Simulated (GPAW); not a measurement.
## How InTe absorbs and reflects light

Aim: the dielectric function of InTe, and the optical constants that follow from it.

Method: DFT, PBE, plane-wave PAW (GPAW data sets), scalar-relativistic, RPA, optical limit, in GPAW 26.7.0.

### Step 1. Set-up

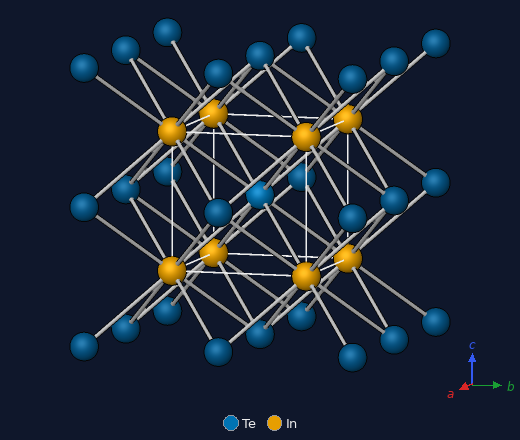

The cell as given, slightly off an axis (tellurium blue, indium orange). Some periodic images of atoms are drawn too.

### Step 2. Ground state

First the ground state: is it a metal or has it a gap?

This step: DFT, PBE, plane-wave PAW (GPAW data sets), scalar-relativistic, ground state (GPAW 26.7.0).

File gs.py:

```python
from ase import Atoms
from ase.dft.bandgap import bandgap
from gpaw import GPAW, PW, FermiDirac

atoms = Atoms(['Te', 'In'],
              cell=[[3.61000000, 0.00000000, 0.00000000],
                    [0.00000000, 3.61000000, 0.00000000],
                    [0.00000000, 0.00000000, 3.61000000]],
              scaled_positions=[[0.50000000, 0.50000000, 0.50000000],
                                [0.00000000, 0.00000000, 0.00000000]],
              pbc=[True, True, True])
atoms.calc = GPAW(mode=PW(450), xc='PBE', kpts={'size': (6, 6, 6), 'gamma': True},
                  occupations=FermiDirac(0.05), maxiter=150, txt='gs.txt')
print('energy (eV)', atoms.get_potential_energy())
print('Fermi level (eV)', atoms.calc.get_fermi_level())
print('valence electrons', atoms.calc.get_number_of_electrons())
print('gap (eV)', bandgap(atoms.calc, output=None)[0])
print('direct gap (eV)', bandgap(atoms.calc, direct=True, output=None)[0])
atoms.calc.write('gs.gpw')
```

Launch:

```bash
$ OMP_NUM_THREADS=1 python gs.py
```

Numbers of over 12 decimals in the logs are rounded to 6 here.

Log:

```text
__  _  _
 | _ |_)|_||  |
 |__||  | ||/\| - 26.7.0

Versions:
  Python: 3.12.14
  ASE:    3.29.0
  Numpy:  2.5.5
  Scipy:  1.18.1
  Libxc:  7.0.0

Input parameters:
  mode=PW(ecut=450.000000),
  kpts=MonkhorstPack(size=(6, 6, 6), gamma=True),
  maxiter=150,
  occupations=Occupations(name='fermi-dirac', width=0.05, fixmagmom=False),
  xc=XC(name='PBE')

Diagonalizing LCAO Hamiltonian
Converting LCAO to pw mode
   .--------.
  /|        |
 * |        |
 | |   Te   |
 | .--------.
 |/        /
 In-------*

Atoms  # Å, Bohr magnetons
|   | symbol |        x |        y |        z |    initial magnetic moments |
| 0 |     Te | 1.805000 | 1.805000 | 1.805000 | ( 0.0000,  0.0000,  0.0000) |
| 1 |     In | 0.000000 | 0.000000 | 0.000000 | ( 0.0000,  0.0000,  0.0000) |

Unit cell  # Å
| periodic |        x |        y |        z |  lengths |    angles |
|      yes | 3.610000 | 0.000000 | 0.000000 | 3.610000 | 90.000000 |
|      yes | 0.000000 | 3.610000 | 0.000000 | 3.610000 | 90.000000 |
|      yes | 0.000000 | 0.000000 | 3.610000 | 3.610000 | 90.000000 |

Number of symmetries: 48
Symmetry operations  # r_c * U_cc + t_c -> r_c
|    | kind |            matrix            |
|  0 |  E   |  1, 0, 0,  0, 1, 0,  0, 0, 1 |
|  1 |  σ   |  1, 0, 0,  0, 1, 0,  0, 0,-1 |
|  2 |  σ   |  1, 0, 0,  0, 0, 1,  0, 1, 0 |
|  3 |  C4  |  1, 0, 0,  0, 0, 1,  0,-1, 0 |
|  4 |  C4  |  1, 0, 0,  0, 0,-1,  0, 1, 0 |
|  5 |  σ   |  1, 0, 0,  0, 0,-1,  0,-1, 0 |
|  6 |  σ   |  1, 0, 0,  0,-1, 0,  0, 0, 1 |
|  7 |  C2  |  1, 0, 0,  0,-1, 0,  0, 0,-1 |
|  8 |  σ   |  0, 1, 0,  1, 0, 0,  0, 0, 1 |
|  9 |  C2  |  0, 1, 0,  1, 0, 0,  0, 0,-1 |
| 10 |  C3  |  0, 1, 0,  0, 0, 1,  1, 0, 0 |
| 11 |  S6  |  0, 1, 0,  0, 0, 1, -1, 0, 0 |
| 12 |  S6  |  0, 1, 0,  0, 0,-1,  1, 0, 0 |
| 13 |  C3  |  0, 1, 0,  0, 0,-1, -1, 0, 0 |
| 14 |  C4  |  0, 1, 0, -1, 0, 0,  0, 0, 1 |
| 15 |  S4  |  0, 1, 0, -1, 0, 0,  0, 0,-1 |
| 16 |  C3  |  0, 0, 1,  1, 0, 0,  0, 1, 0 |
| 17 |  S6  |  0, 0, 1,  1, 0, 0,  0,-1, 0 |
| 18 |  σ   |  0, 0, 1,  0, 1, 0,  1, 0, 0 |
| 19 |  C4  |  0, 0, 1,  0, 1, 0, -1, 0, 0 |
| 20 |  C2  |  0, 0, 1,  0,-1, 0,  1, 0, 0 |
| 21 |  S4  |  0, 0, 1,  0,-1, 0, -1, 0, 0 |
| 22 |  S6  |  0, 0, 1, -1, 0, 0,  0, 1, 0 |
| 23 |  C3  |  0, 0, 1, -1, 0, 0,  0,-1, 0 |
| 24 |  S6  |  0, 0,-1,  1, 0, 0,  0, 1, 0 |
| 25 |  C3  |  0, 0,-1,  1, 0, 0,  0,-1, 0 |
| 26 |  C4  |  0, 0,-1,  0, 1, 0,  1, 0, 0 |
| 27 |  σ   |  0, 0,-1,  0, 1, 0, -1, 0, 0 |
| 28 |  S4  |  0, 0,-1,  0,-1, 0,  1, 0, 0 |
| 29 |  C2  |  0, 0,-1,  0,-1, 0, -1, 0, 0 |
| 30 |  C3  |  0, 0,-1, -1, 0, 0,  0, 1, 0 |
| 31 |  S6  |  0, 0,-1, -1, 0, 0,  0,-1, 0 |
| 32 |  C4  |  0,-1, 0,  1, 0, 0,  0, 0, 1 |
| 33 |  S4  |  0,-1, 0,  1, 0, 0,  0, 0,-1 |
| 34 |  S6  |  0,-1, 0,  0, 0, 1,  1, 0, 0 |
| 35 |  C3  |  0,-1, 0,  0, 0, 1, -1, 0, 0 |
| 36 |  C3  |  0,-1, 0,  0, 0,-1,  1, 0, 0 |
| 37 |  S6  |  0,-1, 0,  0, 0,-1, -1, 0, 0 |
| 38 |  σ   |  0,-1, 0, -1, 0, 0,  0, 0, 1 |
| 39 |  C2  |  0,-1, 0, -1, 0, 0,  0, 0,-1 |
| 40 |  σ   | -1, 0, 0,  0, 1, 0,  0, 0, 1 |
| 41 |  C2  | -1, 0, 0,  0, 1, 0,  0, 0,-1 |
| 42 |  C2  | -1, 0, 0,  0, 0, 1,  0, 1, 0 |
| 43 |  S4  | -1, 0, 0,  0, 0, 1,  0,-1, 0 |
| 44 |  S4  | -1, 0, 0,  0, 0,-1,  0, 1, 0 |
| 45 |  C2  | -1, 0, 0,  0, 0,-1,  0,-1, 0 |
| 46 |  C2  | -1, 0, 0,  0,-1, 0,  0, 0, 1 |
| 47 |  i   | -1, 0, 0,  0,-1, 0,  0, 0,-1 |

BZ-sampling:
  Number of BZ points: 216
  Number of IBZ points: 20

  Monkhorst-Pack size: [6, 6, 6]
  Monkhorst-Pack shift: [0.083333, 0.083333, 0.083333]

K-points  # in reciprocal-cell coordinates
|     |                                coordinates |     weight |
|   0 | (  0.00000000,   0.00000000,   0.00000000) | 0.00462963 |
|   1 | (  0.16666667,   0.00000000,   0.00000000) | 0.02777778 |
|   2 | (  0.16666667,   0.16666667,   0.00000000) | 0.05555556 |
|   3 | (  0.16666667,   0.16666667,   0.16666667) | 0.03703704 |
|   4 | (  0.33333333,   0.00000000,   0.00000000) | 0.02777778 |
|   5 | (  0.33333333,   0.16666667,   0.00000000) | 0.11111111 |
|   6 | (  0.33333333,   0.16666667,   0.16666667) | 0.11111111 |
|   7 | (  0.33333333,   0.33333333,   0.00000000) | 0.05555556 |
|   8 | (  0.33333333,   0.33333333,   0.16666667) | 0.11111111 |
|   9 | (  0.33333333,   0.33333333,   0.33333333) | 0.03703704 |
| ... |                                            |            |
|  19 | (  0.50000000,   0.50000000,   0.50000000) | 0.00462963 |

Plane wave coefficients: 1064
Cutoff: 450.000000 eV

Spin-components: 1 (collinear spins)
Bands:           13
Projectors:      11
Spin-degeneracy: 2
Datatype:        complex128

Parallelization:
  kpt:    1
  domain: 1
  band:   1

Density:
  Valence electrons: 19.0
  Components: 1
  Grid points: [18 18 18]
  Charge: 0.0  # |e|

Potential:
  Grid points: [18 18 18]

species:
  Te:
    name:    Tellurium
    id:
    Z:       52.0
    valence: 6
    core:    46
    charge:  0.0  # [|e|]
    compensation charges:
      type: gauss
      rc: 0.36  # [Å]
      lmax: 2
    cutoffs:
      filter: 2.09  # [Å]
      core: 3.17  # [Å]
    projectors
    | kind |    occ | energy [eV] | rcut [Å] |
    |   5s |  2.000 |     -15.089 |    1.180 |
    |   5p |  4.000 |      -5.955 |    1.196 |
    |    s |        |      12.123 |    1.180 |
    |    p |        |      21.256 |    1.196 |
    |    d |        |       0.000 |    1.238 |

    Using partial waves for Te as LCAO basis

  In:
    name:    Indium
    id:
    Z:       49.0
    valence: 13
    core:    36
    charge:  0.0  # [|e|]
    compensation charges:
      type: gauss
      rc: 0.36  # [Å]
      lmax: 2
    cutoffs:
      filter: 2.09  # [Å]
      core: 2.48  # [Å]
    projectors
    | kind |    occ | energy [eV] | rcut [Å] |
    |   5s |  2.000 |      -8.203 |    1.185 |
    |   5p |  1.000 |      -2.521 |    1.244 |
    |   4d | 10.000 |     -18.629 |    1.148 |
    |    s |        |      19.008 |    1.185 |
    |    p |        |      24.691 |    1.244 |
    |    d |        |       8.583 |    1.148 |

    Using partial waves for In as LCAO basis

Reference energy: -344766.103094  # eV

eigensolver:
  PPCG
  Converge bands: occupied
  niter=2

density mixing:
  MSR1-Mixer
  Pratt-step length: 0.05
  Maximum mixing coefficient: 0.75
  Old densities: 10
  SVD Regularization: 0.005
  Good broyden scale: 1.0
  Trust region scale: 1.0
  Backstep threshold: 4.0
  History deletion threshold: 6.0
  Fourier metric: weight=20.0, sigma=0.015

occupation numbers:
  Fermi-Dirac:
    width: 0.0500  # eV

poisson solver:
  ecut: 3600.000000  # eV

xc functional:
  name: PBE with 2 nearest neighbor stencil

convergence criteria:
- Maximum [total energy] change in last 3 cyles: 0.0005 eV / valence electron
- Maximum integral of absolute [dens]ity change: 0.0001 electrons / valence electron
- Maximum integral of absolute [eigenst]ate change: 4e-08 eV^2 / valence electron
maximum number of iterations: 150

SCF iterations
|iter     |      energy | eigst |  dens |
|iter:   1||   -5.775281 | -0.32 |       |
|iter:   2||   -5.771778 | -2.23 | -1.56 |
|iter:   3||   -5.736861 | -2.51 | -1.59 |
|iter:   4||   -5.735574 | -3.81 | -2.06 |
|iter:   5||   -5.735718c| -4.48 | -2.72 |
|iter:   6||   -5.735731c| -6.09 | -3.38 |
|iter:   7||   -5.735732c| -7.15 | -4.26c|
|iter:   8||   -5.735732c| -7.67c| -4.83c|

Converged in 8 steps
SCF loop duration: 3.192 s (0.399 s/step)
Energy contributions relative to reference atoms: (reference = -344766.103094)

Energy contributions:
  Kinetic:          32.600310
  Coulomb:         -28.196019
  Zero:              0.329126
  External:          0.000000
  Xc:              -10.463872
  Entropy:          -0.010552
  Spinorbit:         0.000000
  ----------------------------
  Free energy:      -5.741008
  Extrapolated:     -5.735732

dipole moment: (-12.174905, -12.174905, -12.174905)  # |e|*Ang

Fermi level: 9.190
Eigenvalues  # (at kpt = [0.000, 0.000, 0.000])
| band index |      eig [eV] | occ [0-2] |
|          0 |        -5.426 |     2.000 |
|        ... |               |           |
|          2 |        -5.244 |     2.000 |
|          3 |        -5.244 |     2.000 |
|          4 |        -5.244 |     2.000 |
|          5 |        -4.523 |     2.000 |
|          6 |         6.654 |     2.000 |
|          7 |         7.336 |     2.000 |
|          8 |         7.336 |     2.000 |
|          9 |         7.336 |     2.000 |
|         10 |        12.961 |     0.000 |
|         11 |        12.961 |     0.000 |
|         12 |        17.941 |     0.000 |

No gap
No difference between direct/indirect transitions

--- standard output ---
energy (eV) -5.735732
Fermi level (eV) 9.190239
valence electrons 19.0
gap (eV) 0.0
direct gap (eV) 0.0
```

Run time: 4.5 s. Hardware: 1 thread of Arm Neoverse V2, shared host; peak memory 0.13 GiB.

Numbers from this step:

* energy: -5.736 eV
* Fermi energy: 9.190 eV
* electrons: 19

There are states at the Fermi level within the smearing, so the occupations stay smeared and the carriers get a Drude term.

### Step 3. Bands for the response

The response needs many more empty bands than the density does.

This step: DFT, PBE, plane-wave PAW (GPAW data sets), scalar-relativistic, bands at fixed density (GPAW 26.7.0).

File nscf.py:

```python
from ase.dft.bandgap import bandgap
from gpaw import GPAW, FermiDirac

calc = GPAW('gs.gpw').fixed_density(kpts={'size': (12, 12, 12), 'gamma': True}, nbands=41, convergence={'bands': 35},
                                    occupations=FermiDirac(0.05), txt='nscf.txt')
print('gap (eV)', bandgap(calc, output=None)[0])
print('direct gap (eV)', bandgap(calc, direct=True, output=None)[0])
print('top band over the Fermi level (eV)', min(calc.get_eigenvalues(kpt=k)[34] for k in range(len(calc.get_ibz_k_points()))) - calc.get_fermi_level())
calc.write('full.gpw', mode='all')
```

Launch:

```bash
$ OMP_NUM_THREADS=1 python nscf.py
```

Log:

```text
Diagonalizing LCAO Hamiltonian
Converting LCAO to pw mode
convergence criteria:
- Maximum integral of absolute [eigenst]ate change: 4e-08 eV^2 / valence electron
maximum number of iterations: 150

SCF iterations
|iter     |      energy | eigst |  dens |
|iter:   1||             | +3.49 |       |
|iter:   2||             | +2.04 |       |
|iter:   3||             | +1.04 |       |
|iter:   4||             | +0.12 |       |
|iter:   5||             | -0.64 |       |
|iter:   6||             | -1.36 |       |
|iter:   7||             | -2.05 |       |
|iter:   8||             | -2.74 |       |
|iter:   9||             | -3.47 |       |
|iter:  10||             | -4.24 |       |
|iter:  11||             | -5.03 |       |
|iter:  12||             | -5.81 |       |
|iter:  13||             | -6.56 |       |
|iter:  14||             | -7.14 |       |
|iter:  15||             | -7.53c|       |
SCF steps: 15
  __  _  _
 | _ |_)|_||  |
 |__||  | ||/\| - 26.7.0

Versions:
  Python: 3.12.14
  ASE:    3.29.0
  Numpy:  2.5.5
  Scipy:  1.18.1
  Libxc:  7.0.0

Input parameters:
  mode=PW(ecut=450.000000),
  convergence={'bands': 35},
  gpts=array([18, 18, 18]),
  kpts=MonkhorstPack(size=(12, 12, 12), gamma=True),
  maxiter=150,
  nbands=41,
  occupations=Occupations(name='fermi-dirac', width=0.05, fixmagmom=False),
  parallel={},
  xc=XC(name='PBE')

--- standard output ---
gap (eV) 0.0
direct gap (eV) 0.0
top band over the Fermi level (eV) 24.661614
```

Run time: 78 s. Hardware: 1 thread; peak memory 0.21 GiB.

### Step 4. Dielectric function, RPA

Transitions between filled and empty bands, summed over the zone, give the optical response, so mesh, band count and broadening shape it.

The induced potential is part of this response.

This step: DFT, PBE, plane-wave PAW (GPAW data sets), scalar-relativistic, RPA, optical limit (GPAW 26.7.0).

File df.py:

```python
from gpaw.response.df import DielectricFunction

df = DielectricFunction('full.gpw', frequencies={'type': 'nonlinear', 'domega0': 0.03, 'omega2': 8},
                        ecut=50,
                        eta=0.2,
                        nbands=35,
                        rate=0.03,
                        txt='df.txt')
for direction in ['x']:
    df.get_dielectric_function(xc='RPA', direction=direction, filename=f'df_{direction}.csv')
```

Launch:

```bash
$ OMP_NUM_THREADS=1 python df.py
```

Log:

```text
Using integrator: PointIntegrator
NonLinearFrequencyDescriptor(from 0.000 to 47.973 eV, 460 points)
Nonperiodic BCs:  [False False False]
Using integrator: PointIntegrator
NonLinearFrequencyDescriptor(from 0.000 to 47.973 eV, 460 points)
Nonperiodic BCs:  [False False False]
Using integrator: PointIntegrator

Calculating chi0 body with:
    Ground state adapter containing:
    Number of spins: 1
    Number of kpoints: 1728
    Number of irreducible kpoints: 84
    Number of completely occupied states: 7
    Number of partially occupied states: 13

    Linear response parametrization:
    q_c: [0.0, 0.0, 0.0]
    Number of frequency points: 460
    Planewave cutoff: 50.0
    Number of bands: 35
    Number of planewaves: 33
    Broadening (eta): 0.2

Integrating chi0 body.

Symmetries of q_c:
    Direct symmetries (Uq -> q): 48
    Indirect symmetries (TUq -> q): 0
In total 48 allowed symmetries.

84 groups of equivalent kpoints. 95.138889% reduction.

Integral kind: spectral function

Calculating chi0 optical extensions with:
    Ground state adapter containing:
    Number of spins: 1
    Number of kpoints: 1728
    Number of irreducible kpoints: 84
    Number of completely occupied states: 7
    Number of partially occupied states: 13

    Linear response parametrization:
    Number of frequency points: 460
    Planewave cutoff: 50.0
    Number of bands: 35
    Number of planewaves: 33
    Broadening (eta): 0.2
Integrating chi0 head and wings.

Symmetries of q_c:
    Direct symmetries (Uq -> q): 48
    Indirect symmetries (TUq -> q): 0
In total 48 allowed symmetries.

84 groups of equivalent kpoints. 95.138889% reduction.

Integral kind: spectral function wings

Calculating drude chi0 with:
    Number of frequency points:460
    Plasma frequency decay rate: 0.03 eV

    Ground state adapter containing:
    Number of spins: 1
    Number of kpoints: 1728
    Number of irreducible kpoints: 84
    Number of completely occupied states: 7
    Number of partially occupied states: 13

Symmetries of q_c:
    Direct symmetries (Uq -> q): 48
    Indirect symmetries (TUq -> q): 0
In total 48 allowed symmetries.

84 groups of equivalent kpoints. 95.138889% reduction.

Integral kind: intraband
Plasma frequency:
[[10.32+0.j  0.  +0.j  0.  +0.j]
 [ 0.  +0.j 10.32+0.j  0.  +0.j]
 [ 0.  +0.j  0.  +0.j 10.32+0.j]]
```

Elapsed: 12 s, on 1 thread; peak memory 0.24 GiB.

Some rows of df_x.csv (energy; Re and Im without local fields; Re and Im with them):

```text
0.000000, 118324.818366, 0.000000, 118323.775678, 0.000000
0.460735, -468.966879, 69.686222, -470.030882, 69.595322
0.943989, -94.699855, 15.012914, -95.754492, 14.905704
1.451455, -24.622229, 17.408392, -25.877680, 17.192923
1.984998, -12.411984, 26.648297, -14.105988, 25.547998
2.546682, -9.823155, 18.199192, -11.012415, 16.883783
3.138794, -10.291120, 20.231001, -10.640637, 18.243933
3.763875, -10.993165, 14.751896, -9.882527, 13.124795
4.424758, -10.146012, 11.298300, -9.265436, 10.751658
5.124608, -8.279249, 7.131266, -7.670463, 6.707256
5.866977, -7.665126, 5.070749, -7.193088, 4.994418
6.655862, -5.540993, 4.229231, -4.987780, 3.918427
7.495775, -4.484848, 2.465184, -4.168796, 2.411708
8.391833, -3.429052, 1.515839, -3.262876, 1.497229
9.349861, -2.525423, 1.257058, -2.366554, 1.242428
10.376517, -2.047361, 0.974340, -1.920298, 0.955810
11.479449, -1.220075, 0.565160, -1.134739, 0.489649
12.667487, -0.973152, 0.701737, -0.767734, 0.728425
13.950874, -0.569419, 0.430947, -0.438800, 0.515608
```

(Continued in part 2 of 2.)

[Machine, clock and banner lines and Python warnings are left out of the logs.]

[Logs are printed without paths, hosts, clocks, repeated set-up lines and the standing remarks that a program may print on its own settings, such as how far it seeks lower states.]

[Hosts, paths, dates, database ids (printed as entryN), source tags and the programs' standing remarks are cut or masked in the printed files.]
